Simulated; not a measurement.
# Counting the atoms in a cell of Na₃BrO

Na₃BrO, cubic, space group Pm3̄m (No. 221), a = 4.542 Å. This is the relaxed structure, by PBEsol.

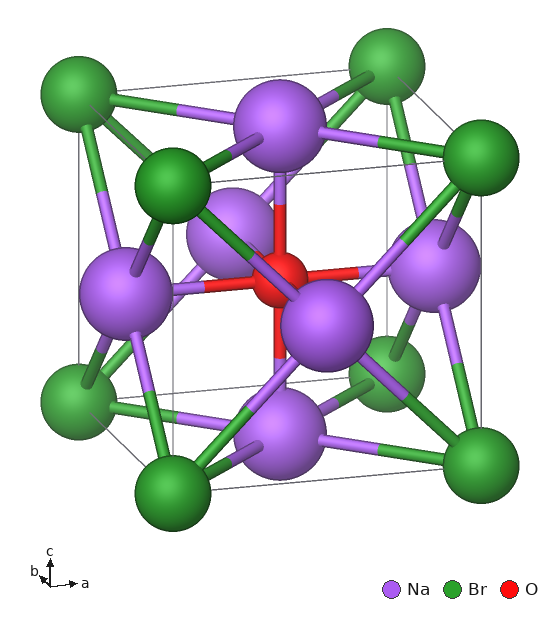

An atom on a face belongs half to this cell, one on an edge a quarter and one at a corner an eighth, since the neighbouring cells share it. That gives:

| element | place | drawn | share of each | atoms |
| --- | --- | --- | --- | --- |
| Na | on a face | 6 | 1/2 | 3 |
| Br | at a corner | 8 | 1/8 | 1 |
| O | inside | 1 | 1 | 1 |

So the cell holds 3 Na, 1 Br and 1 O, which is one formula unit of Na₃BrO.

Its volume is 93.70 Å³ and the atoms in it weigh 164.87 u, so the density is 164.87 × 1.6605 / 93.70 = 2.92 g/cm³.

Whether Na₃BrO takes this structure at room conditions isn't tested here.

Run time: 6.1 s on 1 thread of Intel Xeon Platinum 8488C (Sapphire Rapids), shared host (cell relaxation, PBEsol, Na3BrO, 5 atoms, k-mesh 6×6×6, cutoff 420 eV).
